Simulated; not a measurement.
# Electronic density of states of 1T-GeI₂ monolayer

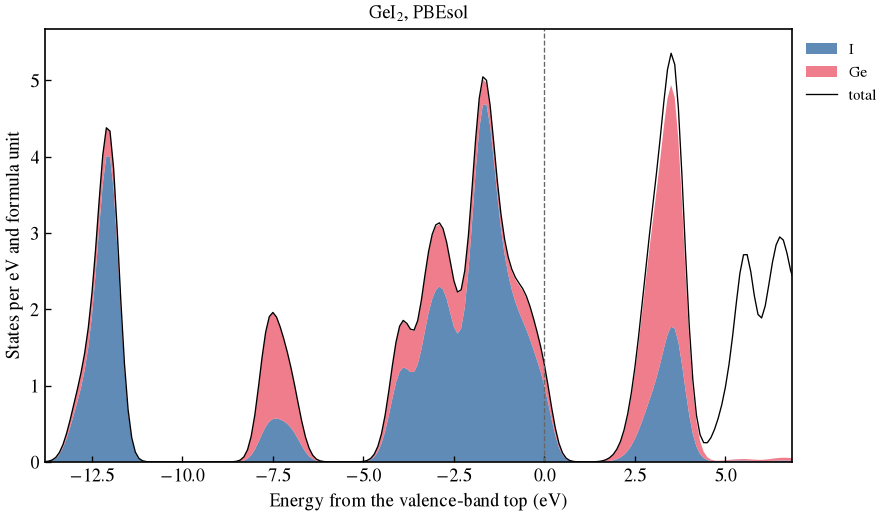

1T-GeI₂ monolayer, a = 4.130 Å in the plane. A PBEsol calculation by the program (a plane-wave cutoff of 420 eV and 6 × 6 × 1 k-points). The curves are smoothed (Gaussian, σ = 0.24 eV). Zero is the top of the valence band.

The uppermost 1 eV of the filled states is mainly I 5p (80 %) with Ge 4s (17 %). Above the gap of 2.1 eV, the first 1.5 eV of empty states are mainly Ge 4p (65 %) with I 5p (26 %). Three groups of filled states stand apart in the plot, at least 2.3 eV from each other: 12 electrons per formula unit between −4.4 and 0.0 eV (I 5p leads), 2 electrons per formula unit between −7.9 and −6.7 eV (Ge 4s leads) and 4 electrons per formula unit between −13.2 and −11.7 eV (I 5s leads). The tallest filled peak in the plot stands near −1.7 eV and is almost purely I 5p (93 %).

PBEsol as a rule gives too small a gap. The run has no spin–orbit coupling, which matters for I.

The run (SCF, states at listed k-points and DOS, PBEsol, GeI2, 3 atoms, k-mesh 6×6×1, cutoff 420 eV) took 4.6 s on 4 threads of Arm Neoverse V2, shared host.
